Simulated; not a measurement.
# The cluster Ag₃H₄−: one molecule under many settings

How do the results and run time of the cluster Ag₃H₄− respond when the settings are drawn wide?

Computed with an electronic-structure code, Gaussian basis. Level: the settings change from run to run.

## (1) The molecule

The structure was relaxed beforehand with r2SCAN-D4 in a triple-zeta def2 set. Ag takes a core potential in def2 sets; no spin-orbit term is included.

7 atoms, charge -1, spin multiplicity 1.

Atoms are counted from 1 here; the program's logs count them from 0.

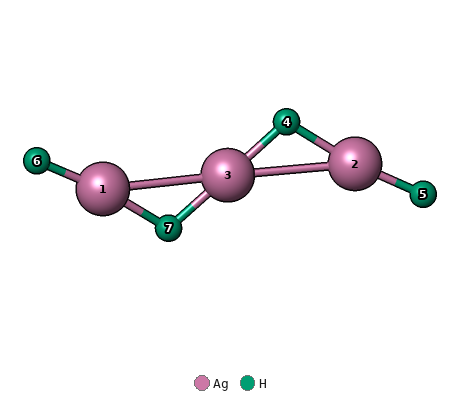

The structure; silver pink, hydrogen teal; atoms are numbered from 1 in the order of the file.

## (2) wB97/def2-TZVP

Set apart from the defaults: the search for lower states set to full.

File in.yaml:

```yaml
crystal:
  periodic: [false, false, false]
  atoms:
    - {symbol: Ag, position_ang: [-2.191503, -1.508845, 0.850411]}
    - {symbol: Ag, position_ang: [2.173774, 1.550105, -0.823116]}
    - {symbol: Ag, position_ang: [0.038301, -0.084860, -0.055698]}
    - {symbol: H, position_ang: [0.579489, 0.958268, -1.319900]}
    - {symbol: H, position_ang: [3.659273, 2.205898, -0.547017]}
    - {symbol: H, position_ang: [-3.770504, -1.959769, 0.708429]}
    - {symbol: H, position_ang: [-0.488829, -1.160787, 1.186901]}
basis:
  gaussian: {orbitals: def2-TZVP}
total_charge: -1
hamiltonian: {xc: {name: wB97}}
scf: {lower_state_search: full}
```

The run is started by

```bash
$ dft run in.yaml --threads 4 --pin off --events-out ev --progress --plain --max-ram 3916MiB
```

The program printed:

```text
Functional definition: wB97
  name "wB97"
  cite "Chai & Head-Gordon, J. Chem. Phys. 128, 084106 (2008) doi:10.1063/1.2834918"
  cite "Becke, J. Chem. Phys. 107, 8554 (1997) doi:10.1063/1.475007"
  parameter omega = 0.4/bohr
  parameter cx1 = 1.13116
  parameter cx2 = -2.74915
  parameter cx3 = 12.0900
  parameter cx4 = -5.71642
  parameter css1 = -2.55352
  parameter css2 = 11.8926
  parameter css3 = -26.9452
  parameter css4 = 17.0927
  parameter cos1 = 3.99051
  parameter cos2 = -17.0066
  parameter cos3 = 1.07292
  parameter cos4 = 8.88211
  # The coefficients of nought are those of the uniform gas.
  exchange = spin_sum(e_x_unif_sr(omega)*poly(b97_u_x, 1, cx1, cx2, cx3, cx4)) + exact_x_lr(omega)
  correlation = spin_sum(e_c_pw_same_spin*poly(b97_u_same, 1, css1, css2, css3, css4))
      + integral(e_c_pw_opposite_spin*poly(b97_u_opposite, 1, cos1, cos2, cos3, cos4))
1235 factors; their error is unknown
366 factors; integrals over basis functions are off by at most 6.2e-5 eV
mean field evaluation 1: about -12067.6511 eV, gradient 1.7e1 eV
mean field evaluation 2: about -12068.5139 eV, gradient 1.6e1 eV
mean field evaluation 4: about -12068.8589 eV, gradient 1.6e0 eV
mean field evaluation 8: about -12068.8488 eV, gradient 5.2e-2 eV
mean field evaluation 16: about -12068.8463 eV, gradient 7.2e-5 eV
mean field evaluation 32: about -12068.8648 eV, gradient 3.3e-1 eV
mean field evaluation 64: about -11334.9326 eV, gradient 4.1e2 eV
mean field evaluation 96: about -12068.8463 eV, gradient 1.5e-2 eV
mean field -12068.84632274 eV, -443.5219218028 hartree, gradient 7.2e-5 eV, S^2 0.000000; 4 other end points of the search recorded, 0 dependent functions left out
reference -12068.84630733 eV, -443.5219212367 hartree; 31, 31 occupied and 113, 113 virtual orbitals, 1235 factors
Total energy: -12068.84630733 eV, -443.5219212367 hartree
```

It took 12 s on 4 threads of Arm Neoverse V2, shared host.

## (3) revPBE/def2-SVP

Options: charge 0, multiplicity 2, coordinates scaled by 1.05, a grid of angular degree 11, D3(BJ) with three-body dispersion.

File in.yaml:

```yaml
crystal:
  periodic: [false, false, false]
  atoms:
    - {symbol: Ag, position_ang: [-2.301078, -1.584288, 0.892931]}
    - {symbol: Ag, position_ang: [2.282462, 1.627610, -0.864272]}
    - {symbol: Ag, position_ang: [0.040217, -0.089103, -0.058482]}
    - {symbol: H, position_ang: [0.608463, 1.006182, -1.385895]}
    - {symbol: H, position_ang: [3.842237, 2.316193, -0.574368]}
    - {symbol: H, position_ang: [-3.959029, -2.057758, 0.743851]}
    - {symbol: H, position_ang: [-0.513271, -1.218826, 1.246246]}
basis:
  gaussian: {orbitals: def2-SVP, final_grid: {core_spheres: 5, valence_spheres: 4, degree: 11}}
magnetization: {spin_polarized: true, initial_magnetization: 1}
hamiltonian: {xc: {name: revPBE}, dispersion: d3bjatm}
scf: {omitted_lower_state_checks: [starts]}
output: {forces: true}
```

Launched as before.

The program printed:

```text
Functional definition: revPBE
  name "revPBE"
  cite "Zhang & Yang, Phys. Rev. Lett. 80, 890 (1998) doi:10.1103/PhysRevLett.80.890"
  cite "Perdew, Burke & Ernzerhof, Phys. Rev. Lett. 77, 3865 (1996) doi:10.1103/PhysRevLett.77.3865"
  parameter kappa = 1.245
  parameter beta = 0.06672455060314922
  exchange = pbe_x(kappa = kappa, mu = beta*pi^2/3)
  correlation = pbe_c(beta = beta)
these checks for a lower state are left out or cut short: starts
1078 factors; their error is unknown
mean field evaluation 1: about -12060.9328 eV, gradient 2.2e1 eV
mean field evaluation 2: about -12005.6291 eV, gradient 1.1e2 eV
mean field evaluation 4: about -12062.5383 eV, gradient 1.4e1 eV
mean field evaluation 8: about -12064.7092 eV, gradient 4.0e0 eV
mean field evaluation 16: about -12064.8613 eV, gradient 4.7e-2 eV
mean field -12064.86128091 eV, -443.3754742169 hartree, gradient 6.9e-5 eV, S^2 0.754544; 0 other end points of the search recorded, 0 dependent functions left out
the calculation of the forces begins
reference -12064.86136087 eV, -443.3754771551 hartree; 31, 30 occupied and 82, 83 virtual orbitals, 1078 factors
Total energy: -12065.21183035 eV, -443.3883566710 hartree
Atom 0 at    -2.301078    -1.584288     0.892931 Å, force    -0.184904    -0.077427    -0.019077 eV/Å
Atom 1 at     2.282462     1.627610    -0.864272 Å, force     0.177172     0.065529     0.010499 eV/Å
Atom 2 at     0.040217    -0.089103    -0.058482 Å, force    -0.003121     0.008005     0.004183 eV/Å
Atom 3 at     0.608463     1.006182    -1.385895 Å, force     0.140225    -0.163327     0.419445 eV/Å
Atom 4 at     3.842237     2.316193    -0.574368 Å, force    -0.639545    -0.291803    -0.064975 eV/Å
Atom 5 at    -3.959029    -2.057758     0.743851 Å, force     0.670930     0.236583     0.028905 eV/Å
Atom 6 at    -0.513271    -1.218826     1.246246 Å, force    -0.160757     0.222440    -0.378980 eV/Å
Dipole moment:     0.007196    -0.015489    -0.010014 e Å
Checks for a lower state left out: starts
```

Wall time 1.4 s (4 threads of Arm Neoverse V2, shared host).

Largest force 0.712 eV/Å, dipole 0.10 D, ⟨S²⟩ 0.755.

## (4) wPBEh/def2-mTZVPP

This run has a grid of angular degree 47, the search for lower states set to off.

File in.yaml:

```yaml
crystal:
  periodic: [false, false, false]
  atoms:
    - {symbol: Ag, position_ang: [-2.191503, -1.508845, 0.850411]}
    - {symbol: Ag, position_ang: [2.173774, 1.550105, -0.823116]}
    - {symbol: Ag, position_ang: [0.038301, -0.084860, -0.055698]}
    - {symbol: H, position_ang: [0.579489, 0.958268, -1.319900]}
    - {symbol: H, position_ang: [3.659273, 2.205898, -0.547017]}
    - {symbol: H, position_ang: [-3.770504, -1.959769, 0.708429]}
    - {symbol: H, position_ang: [-0.488829, -1.160787, 1.186901]}
basis:
  gaussian: {orbitals: def2-mTZVPP, final_grid: {core_spheres: 20, valence_spheres: 16, degree: 47}}
total_charge: -1
hamiltonian: {xc: {name: wPBEh}}
scf: {lower_state_search: off}
```

Launched as before.

The program printed:

```text
Functional definition: wPBEh
  name "wPBEh"
  cite "Heyd, Scuseria & Ernzerhof, J. Chem. Phys. 118, 8207 (2003) doi:10.1063/1.1564060"
  cite "Krukau, Vydrov, Izmaylov & Scuseria, J. Chem. Phys. 125, 224106 (2006) doi:10.1063/1.2404663"
  cite "Heyd & Scuseria, J. Chem. Phys. 120, 7274 (2004) doi:10.1063/1.1668634"
  cite "Ernzerhof & Perdew, J. Chem. Phys. 109, 3313 (1998) doi:10.1063/1.476928"
  cite "Perdew, Burke & Ernzerhof, Phys. Rev. Lett. 77, 3865 (1996) doi:10.1103/PhysRevLett.77.3865"
  parent pbe
  parameter a = 0.25
  parameter omega = 0.11/bohr
  exchange = wpbe_x - a*pbe_x_sr(omega) + a*exact_x_sr(omega)
  correlation = pbe_c
these checks for a lower state are left out or cut short: stability, starts, cluster_reference, orbital_swaps, neighbouring_geometries, increment
1346 factors; integrals over basis functions are off by at most 8.6e-4 eV
94 factors; integrals over basis functions are off by at most 7.8e-6 eV
mean field evaluation 1: about -12065.1201 eV, gradient 1.7e1 eV
mean field evaluation 2: about -12064.9049 eV, gradient 2.2e1 eV
mean field evaluation 4: about -12066.0206 eV, gradient 8.4e-1 eV
mean field evaluation 8: about -12066.2701 eV, gradient 2.3e-1 eV
mean field evaluation 16: about -12066.2702 eV, gradient 4.9e-5 eV
mean field -12066.27022879 eV, -443.4272520964 hartree, gradient 1.2e-6 eV, S^2 0.000000; 0 other end points of the search recorded, 0 dependent functions left out
reference -12066.27028278 eV, -443.4272540803 hartree; 31, 31 occupied and 88, 88 virtual orbitals, 1346 factors
Total energy: -12066.27028278 eV, -443.4272540803 hartree
Checks for a lower state left out: stability, starts, cluster_reference, orbital_swaps, neighbouring_geometries, increment
```

Run time: 1.9 s. Hardware: 4 threads of Arm Neoverse V2, shared host.

## (5) r2SCANh/def2-SVPD

Set apart from the defaults: a grid of angular degree 23.

Edit in.yaml of step 4 so:

```diff
@@ -11,5 +11,6 @@
 basis:
-  gaussian: {orbitals: def2-mTZVPP, final_grid: {core_spheres: 20, valence_spheres: 16, degree: 47}}
+  gaussian: {orbitals: def2-SVPD, final_grid: {core_spheres: 8, valence_spheres: 7, degree: 23}}
 total_charge: -1
-hamiltonian: {xc: {name: wPBEh}}
-scf: {lower_state_search: off}
+hamiltonian: {xc: {name: r2SCANh}}
+scf: {omitted_lower_state_checks: [starts]}
+output: {forces: true}
```

Same command.

The program printed:

```text
Functional definition: r2SCANh
  name "r2SCANh"
  cite "Bursch, Neugebauer, Ehlert & Grimme, J. Chem. Phys. 156, 134105 (2022) doi:10.1063/5.0086040"
  cite "Furness, Kaplan, Ning, Perdew & Sun, J. Phys. Chem. Lett. 11, 8208 (2020) doi:10.1021/acs.jpclett.0c02405"
  cite "Furness, Kaplan, Ning, Perdew & Sun, J. Phys. Chem. Lett. 11, 9248 (2020) doi:10.1021/acs.jpclett.0c03077"
  parent r2scan
  parameter a = 0.1
  parameter k0 = 0.174
  parameter k1 = 0.065
  parameter a1 = 4.9479
  exchange = (1 - a)*r2scan_x(k0 = k0, k1 = k1, a1 = a1) + a*exact_x
  correlation = r2scan_c
these checks for a lower state are left out or cut short: starts
1096 factors; their error is unknown
mean field evaluation 1: about -12065.8070 eV, gradient 1.8e1 eV
mean field evaluation 2: about -12065.5891 eV, gradient 2.2e1 eV
mean field evaluation 4: about -12066.9268 eV, gradient 1.4e0 eV
mean field evaluation 8: about -12066.9301 eV, gradient 2.1e-2 eV
mean field evaluation 16: about -12067.0330 eV, gradient 2.0e-5 eV
mean field -12067.03295226 eV, -443.4552816670 hartree, gradient 2.0e-5 eV, S^2 0.000000; 0 other end points of the search recorded, 0 dependent functions left out
the calculation of the forces begins
reference -12067.03297068 eV, -443.4552823439 hartree; 31, 31 occupied and 103, 103 virtual orbitals, 1096 factors
Total energy: -12067.03297068 eV, -443.4552823439 hartree
Atom 0 at    -2.191503    -1.508845     0.850411 Å, force     0.014472    -0.019441     0.028391 eV/Å
Atom 1 at     2.173774     1.550105    -0.823116 Å, force    -0.028087     0.003604    -0.038619 eV/Å
Atom 2 at     0.038301    -0.084860    -0.055698 Å, force     0.001435    -0.002550    -0.003120 eV/Å
Atom 3 at     0.579489     0.958268    -1.319900 Å, force     0.007718     0.012911    -0.013510 eV/Å
Atom 4 at     3.659273     2.205898    -0.547017 Å, force     0.077360     0.034226     0.017755 eV/Å
Atom 5 at    -3.770504    -1.959769     0.708429 Å, force    -0.072419    -0.017646    -0.007486 eV/Å
Atom 6 at    -0.488829    -1.160787     1.186901 Å, force    -0.000479    -0.011104     0.016588 eV/Å
Dipole moment:     0.034940    -0.075160    -0.049348 e Å
Checks for a lower state left out: starts
```

Run time: 2.1 s. Hardware: 4 threads of Arm Neoverse V2, shared host.

Largest force 0.086 eV/Å.

## (6) All runs side by side

```
            level  charge  multiplicity  geometry  functions  energy (eV)   time
   wB97/def2-TZVP      -1             1   relaxed        144   -12068.846   12 s
  revPBE/def2-SVP       0             2    scaled        113   -12065.212  1.4 s
wPBEh/def2-mTZVPP      -1             1   relaxed        119   -12066.270  1.9 s
r2SCANh/def2-SVPD      -1             1   relaxed        134   -12067.033  2.1 s
```

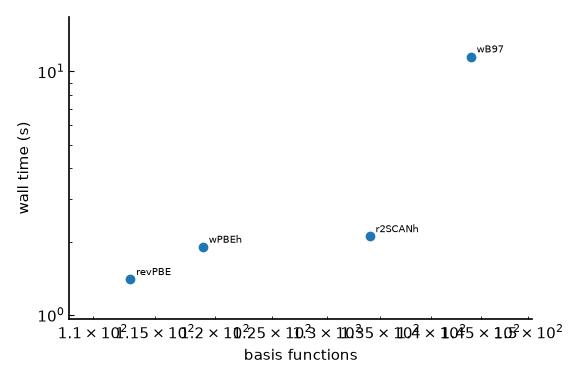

Wall time against the number of basis functions (shared host).

## (7) Summary of results

| quantity | value |
| --- | --- |
| runs | 4 |
| quickest | revPBE/def2-SVP, 1.4 s |
| slowest | wB97/def2-TZVP, 12 s |
| spread of total energies, same state and geometry | 2.6 eV |

Run time spans a factor of 8, from revPBE/def2-SVP to wB97/def2-TZVP. The jobs differ in tasks and options as well as level. Total energies at one charge and spin differ by 3 eV between levels, so only differences within one level mean anything. At the r2SCAN-D4/def2-TZVPD geometry and in the same state, runs without warnings or point charges leave forces up to 0.09 eV/Å (r2SCANh/def2-SVPD).
